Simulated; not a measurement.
# How the atoms of CaC₂ vibrate

CaC₂ (space group I4/mmm, No. 139). Drawn are three of the zone-centre modes. The arrows give direction and relative size of each atom's displacement. Modes computed with PBEsol by linear response (a plane-wave cutoff of 420 eV and 10 × 10 × 10 k-points), at the computed lattice constants.

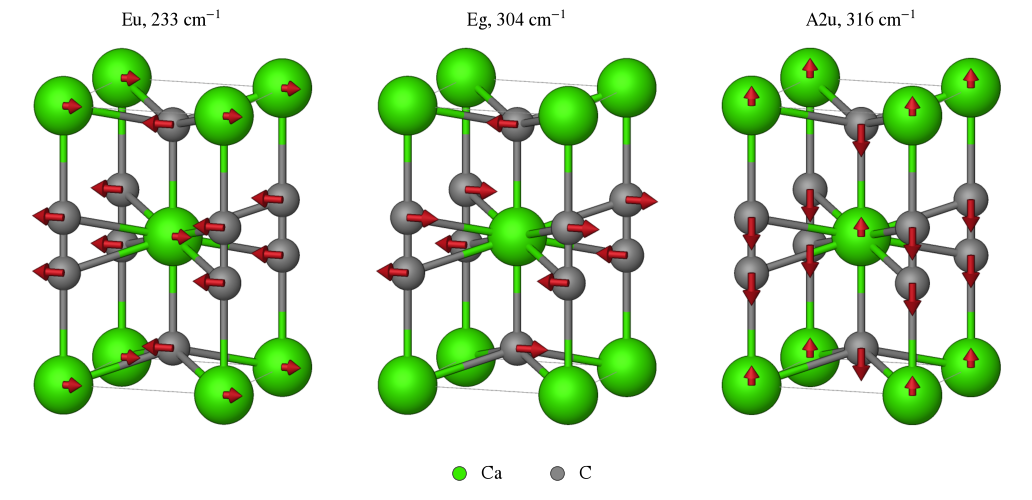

- The Eu mode at 233 cm⁻¹ is twofold, so the motion can also point elsewhere; in it C has 63 % of the kinetic energy. It absorbs infrared light.
- The Eg mode at 304 cm⁻¹ is twofold, so the motion can also point elsewhere; in it only C atoms move. It absorbs no infrared light.
- The A2u mode at 316 cm⁻¹: C has 63 % of the kinetic energy. It absorbs infrared light.
- For polar vibrations these are the transverse frequencies; the longitudinal partner, which the crystal's own electric field lifts, lies higher.

The structure is taken as given: this run doesn't tell whether it is the form that the compound takes at room conditions.

The run (DFPT phonons, PBEsol, CaC2, 3 atoms, k-mesh 10×10×10, cutoff 420 eV) took 63 s on 2 threads of Arm Neoverse V2, shared host.
